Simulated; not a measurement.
## Single-point calculation, with input and output: C

System: C (8 atoms in the cell).
Method: DFT PBE, scalar-relativistic, plane waves, PAW, PAW set soft_1, no spin polarisation.

The structure derives from an entry of the Crystallography Open Database. Figures and captions count atoms from 1; the log counts them from 0 in places.

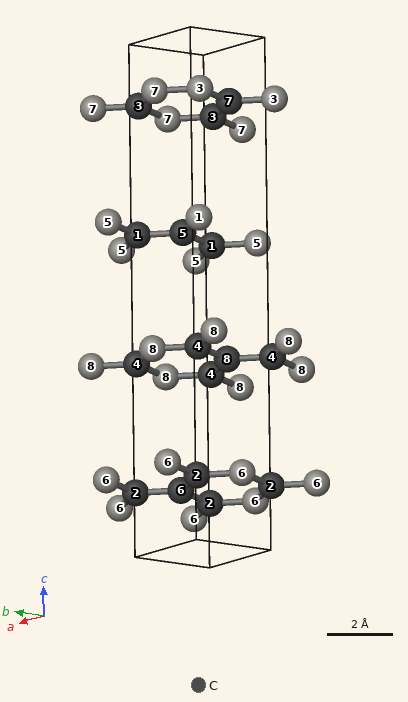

**Figure 1.** The structure as given in the input (ball-and-stick view of the cell of the calculation, set on other vectors, seen at an oblique angle; neighbours outside the cell are drawn fainter; atoms are numbered from 1 in the order of the input).

## Input
```yaml
crystal:
  lattice:
    - [-2.4665231295, 0.0, 0.0]
    - [-1.2332615648, -2.1360716891, 0.0]
    - [-0.2055435941, -0.3560119482, 17.1306160926]
  atoms:
    - { symbol: C, position: [0.0, -0.104175, 0.62505] }
    - { symbol: C, position: [0.0, -0.0208416667, 0.12505] }
    - { symbol: C, position: [0.0, -0.1458416667, 0.87505] }
    - { symbol: C, position: [0.0, -0.0625083333, 0.37505] }
    - { symbol: C, position: [0.3333333333, 0.2291583333, 0.62505] }
    - { symbol: C, position: [0.3333333333, 0.3124916667, 0.12505] }
    - { symbol: C, position: [0.6666666667, 0.520825, 0.87505] }
    - { symbol: C, position: [0.6666666667, 0.6041583333, 0.37505] }
basis:
  ecutwfc: 520.0
kpoints:
  mp_grid: { grid: [18, 18, 3] }
hamiltonian:
  xc: pbe
  pseudopotentials: { kind: paw, paw: { folder: soft_1 } }
scf:
  occupations: { method: gaussian, width: 0.15 }
output:
  forces: true
  stress: true
  eigenvalues: true
  write_density: true
  write_potential: true
  elf: true
  volumetric_format: npy
```

Launch command:
```bash
dft run input.yaml --threads 2 --pin off --max-ram 4096MiB --backend cpu --events-out ev --progress --plain --runs-dir out
```

## Output
```
Engine: dft, aarch64-unknown-linux-gnu
Pseudopotentials: kind: paw
Pseudopotential: C, paw, valence charge 4, recommended cutoff 420 eV (normal), [file]
Functional definition: PBE
  parameter kappa = 0.804
  parameter beta = 0.06672455060314922
  exchange = pbe_x(kappa = kappa, mu = beta*pi^2/3)
  correlation = pbe_c(beta = beta)
Crystal: 8 atoms, lattice volume = 90.256 Å³
Basis set: ecut = 520 eV, 2429 PW (Γ), exchange–correlation on 40×40×256 points (8 copies of the dense FFT grid, shifted against one another)
Bands: 24, of which v1, the nominal top of the filled ones, is band 16 counted from 1 (15 counted from 0)
Symmetry: 2 space group operations
Space group: P-1 (ITA 2), of the structure as read, at distance tolerance 4.5e-5 Å
k-points: 488 of 972
Non-local potential: C, projectors of the file, l = 0: 2, l = 1: 2, l = 2: 1
PAW form: soft (Blöchl's): semilocal exchange-correlation on the pseudo side does not see the compensation charge
PAW one-centre angular grid: C, 110 points (default); XC on 64 Gauss nodes
Initial density: superposition of atomic densities (chi_scale 0.1, normalization cell)
Initial wavefunctions: pseudopotential atomic-orbital guess
Functional: x = pbe(κ = 0.804, μ = 0.2195149727645171), c = pbe(β = 0.06672455060314922)
SCF iter   1: F=—  HF=-2012.107119 eV  |F-HF|=—  |Δ(HF+E_count)|=         —  Δρ=1.13e-1  dr2=1.05e1  ethr=3.10e-3  ⟨swp⟩=5.6  Hψ=58659  notcnv=0
preconditioner: auto → LDOS  [metal: Δε(μ)=0.005 eV  Ē_g=16.277 eV  σ=0.150 eV  W_gap=0.02  n_scr=12 (ndim 8)  ℏωp=22.1 eV  f_vac=0.153  D(μ)=0.35/eV (n_scr^D=4)  β→1.0]
SCF iter   2: F=—  HF=-2008.349014 eV  |F-HF|=—  |Δ(HF+E_count)|=    3.76e0  Δρ=4.10e-2  dr2=1.69e0  ethr=3.10e-3  ⟨swp⟩=3.3  Hψ=33161  notcnv=0  defer=1693
SCF iter   3: F=—  HF=-2007.563126 eV  |F-HF|=—  |Δ(HF+E_count)|=   7.86e-1  Δρ=2.44e-3  dr2=5.78e-3  ethr=3.10e-3  ⟨swp⟩=2.6  Hψ=25724  notcnv=0  defer=1706
SCF iter   4: F=—  HF=-2007.560732 eV  |F-HF|=—  |Δ(HF+E_count)|=   2.39e-3  Δρ=1.02e-3  dr2=8.02e-4  ethr=1.81e-5  ⟨swp⟩=2.1  Hψ=19254  notcnv=0  defer=1706
SCF iter   5: F=—  HF=-2007.560561 eV  |F-HF|=—  |Δ(HF+E_count)|=   1.71e-4  Δρ=3.33e-4  dr2=8.13e-5  ethr=2.50e-6  ⟨swp⟩=2.0  Hψ=17499  notcnv=0  defer=1706
SCF iter   6: F=—  HF=-2007.560635 eV  |F-HF|=—  |Δ(HF+E_count)|=   7.35e-5  Δρ=6.74e-5  dr2=3.75e-6  ethr=2.54e-7  ⟨swp⟩=2.6  Hψ=19566  notcnv=0  defer=1706
SCF iter   7: F=—  HF=-2007.560634 eV  |F-HF|=—  |Δ(HF+E_count)|=   5.20e-7  Δρ=9.54e-6  dr2=1.12e-7  ethr=1.17e-8  ⟨swp⟩=2.4  Hψ=17258  notcnv=0  defer=1706
SCF iter   8: F=-2007.560634 eV  HF=-2007.560634 eV  |F-HF|=1.55e-9  |Δ(HF+E_count)|=   8.73e-9  Δρ=1.53e-6  dr2=3.28e-9  ethr=3.13e-10  ⟨swp⟩=16.5  Hψ=98570  notcnv=0
SCF 1 converged in 8 iterations: F = -2007.560634 eV  dr2 = 3.28e-9
  greatest PAW one-centre occupation: 0.673 electrons in one spin orbital (limit 2), on the C atom at site 3 (counted from 0), in its partial waves of l = 0
```

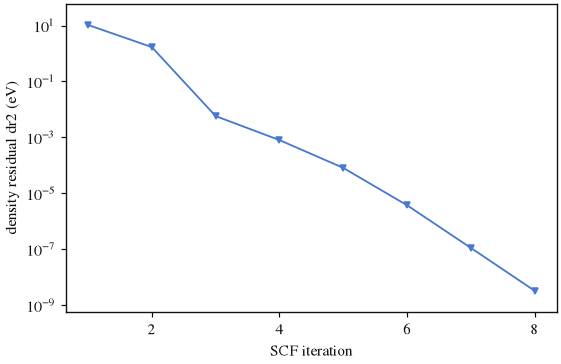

**Figure 2.** Convergence of the self-consistent field: density residual dr2 against the SCF iteration. The residual falls at every step.

```
SCF converged after 8 iterations
Free energy (F): -2007.560634 eV
Harris-Foulkes:  -2007.560634 eV  (|F-HF|=1.55e-9)
Internal energy: -2007.557065 eV  (E = F + TS)
E sigma→0 (E₀):  -2007.558850 eV
Entropy (-TS):   -0.003569 eV (-0.446 meV/atom)
Fermi energy:    4.578118 eV
--- Per-component energies (eV) ---
  E_band       = -146.169896
  E_kinetic    = 707.208401
  E_local      = -1773.205556  (includes V_loc(G=0)·N_el)
  E_nonlocal   = 187.629215
  E_hartree    = 628.540815
  E_xc         = -375.334610
  E_vxc        = -462.131086  (∫ρ·V_xc dr)
  E_paw        = -800.812877  (= ΣΔE_a)
  E_vpaw       = -62.751605  (= ΣTr[D̂ρ^β])
  E_aug_tail   = 0.000003  (compensation charges beyond the density's cutoff)
  E_ewald      = -581.582455
  E_smearing   = -0.003569  (= −TS)
  E_closure    = 0.000000  (closes the sum)
  Σ components = -2007.560634   (vs F -2007.560634, Δ=0.00e0)
--- Forces (eV/Å), atoms counted from 1 ---
  atom   1  C      0.00000486    -0.00000191     0.00003089
  atom   2  C      0.00003383     0.00026643     0.00034272
  atom   3  C     -0.00003383    -0.00026643    -0.00034272
  atom   4  C     -0.00000486     0.00000191    -0.00003089
  atom   5  C     -0.00000158     0.00000509     0.00002594
  atom   6  C     -0.00003941     0.00017707    -0.00007229
  atom   7  C      0.00003941    -0.00017707     0.00007229
  atom   8  C      0.00000158    -0.00000509    -0.00002594
  max |Σ_I F_I| component: 2.71e-20 eV/Å
--- Stress (GPa, compression-positive) ---
       -0.008074      -0.001115      -0.000119
       -0.001115      -0.005519       0.003295
       -0.000119       0.003295       0.035721
  P = ⅓ Tr σ = 0.0074 GPa (0.074 kbar)
--- Band table (eV; the first three rows and the last of 488) ---
  k-point 0: bands = ["-14.9577", "-14.9407", "-14.9407", "-14.9235", "-3.2674", "-3.0433", "-3.0433", "-2.7998", "1.5350", "1.5352", "1.5354", "1.5355", "1.5356", "1.5357", "1.5360", "1.5362", "7.6532", "8.8976", "8.8978", "10.9135", "12.9015", "12.9024", "12.9033", "12.9039"]
  k-point 1: bands = ["-14.9554", "-14.9492", "-14.9321", "-14.9258", "-3.2383", "-3.1575", "-2.9243", "-2.8337", "1.5350", "1.5352", "1.5353", "1.5354", "1.5357", "1.5359", "1.5360", "1.5361", "7.8019", "8.2322", "9.7167", "10.5218", "12.9018", "12.9023", "12.9030", "12.9036"]
  k-point 2: bands = ["-14.8848", "-14.8681", "-14.8676", "-14.8508", "-3.1792", "-2.9594", "-2.9527", "-2.7135", "1.2369", "1.2376", "1.2379", "1.2386", "1.3785", "1.3790", "1.3792", "1.3797", "7.7484", "8.9691", "9.0113", "11.0016", "12.9309", "12.9420", "12.9425", "12.9461"]
  k-point 487: bands = ["-9.7078", "-9.7048", "-9.6987", "-9.6957", "-8.6704", "-8.6678", "-8.6630", "-8.6605", "-1.8536", "-1.8529", "-1.8512", "-1.8505", "2.1401", "2.1784", "2.2547", "2.2934", "6.1518", "6.2058", "6.3158", "6.3771", "11.9243", "11.9332", "11.9574", "11.9665"]
```

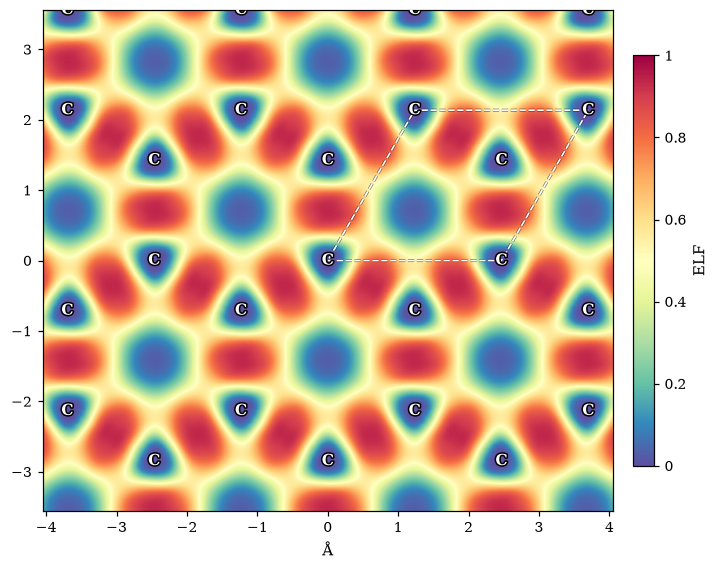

**Figure 3.** ELF on the (001) plane of the conventional cell. The section cuts through C sites. C–C (1.42 Å): the ELF peaks at about 0.95 between the atoms, which marks a covalent bond. In a PAW calculation such maps are meaningful between the atoms, not at the nuclei.

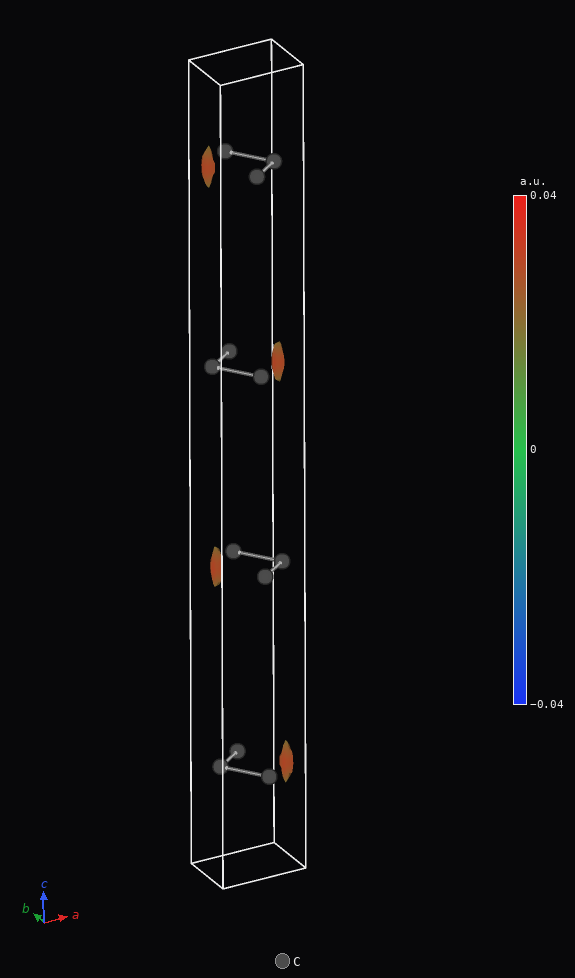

**Figure 4.** Non-covalent interaction (NCI) plot: the surface where the reduced density gradient is 0.4, for densities under 0.05 a.u., coloured by sign(λ₂)ρ; seen slightly off an axis. The outline is the cell set on symmetry axes.

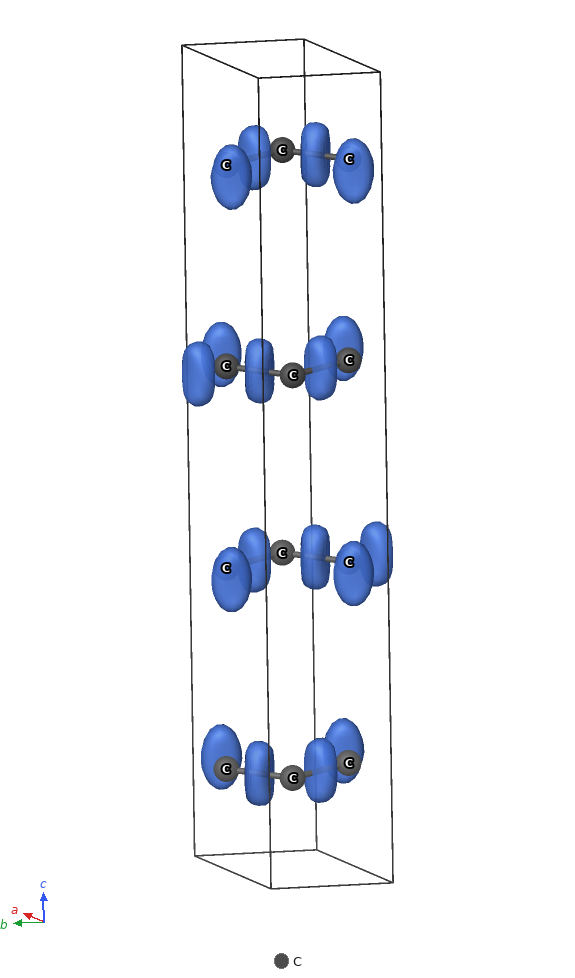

**Figure 5.** Isosurface of the electron localisation function at 0.8 (blue), seen at an oblique angle. Only the valence region is drawn (cores and ρ < 0.01 e/Å³ removed). Sticks mark near contacts. The outline is the cell set on symmetry axes. Profiles from the grid: C–C (1.42 Å): the ELF peaks at about 0.95 between the atoms (localised, shared-pair bonding).

## Results in brief

```csv
quantity,value
outcome,converged
space group (tolerance 0.01 Å),P-1 (2)
electrons treated,32
free energy,−2007.5606 eV
Fermi energy,4.578 eV
gap on the k-point mesh,none (metallic)
pressure,0.01 GPa
largest force (length of the vector),under 0.001 eV/Å
hardware,"2 threads of Arm Neoverse N1, 98 GiB of memory available, shared host"
wall time,1.7 min (CPU time 3.4 min)
peak memory,1.1 GiB
```
